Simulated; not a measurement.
# Bands of CsPbCl₃ along high-symmetry lines

CsPbCl₃, cubic, space group Pm3̄m (No. 221), with a = 5.605 Å. These bands were calculated with the PBE functional (a plane-wave cutoff of 420 eV and 6 × 6 × 6 k-points). Dots are the computed points. Zero is the top of the valence band.

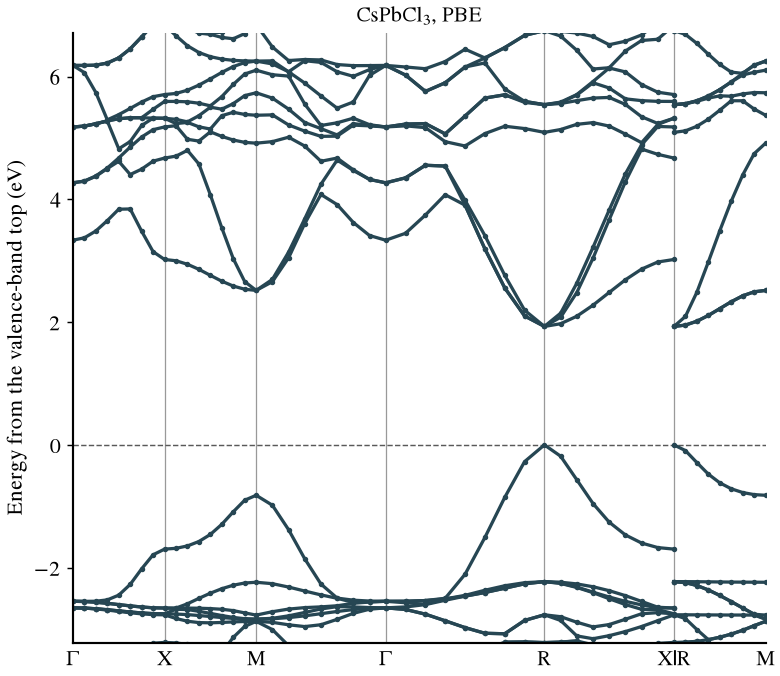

Both band edges lie at R on this path. The smallest gap on the path, 1.93 eV, is a vertical one to within 0.01 eV. Gaps from PBE tend to fall short of measured ones, often by a third or more. Spin–orbit coupling is left out; with Pb in the crystal it would split and shift some of these bands, gaps included.

| point | highest filled (eV) | lowest empty (eV) | difference (eV) |
| --- | --- | --- | --- |
| Γ | −2.55 | 3.33 | 5.88 |
| X | −1.70 | 3.02 | 4.72 |
| M | −0.82 | 2.52 | 3.34 |
| R | 0.00 | 1.93 | 1.93 |

What the underlying runs cost (PBE, CsPbCl3, 5 atoms, k-mesh 6×6×6, cutoff 420 eV), all on 4 threads of Arm Neoverse V1, shared host:

| run | dense mesh | wall time |
| --- | --- | --- |
| SCF | – | 2 s |
| SCF, dense-mesh levels and bands, from a saved state | 8×8×8 | 5 s |
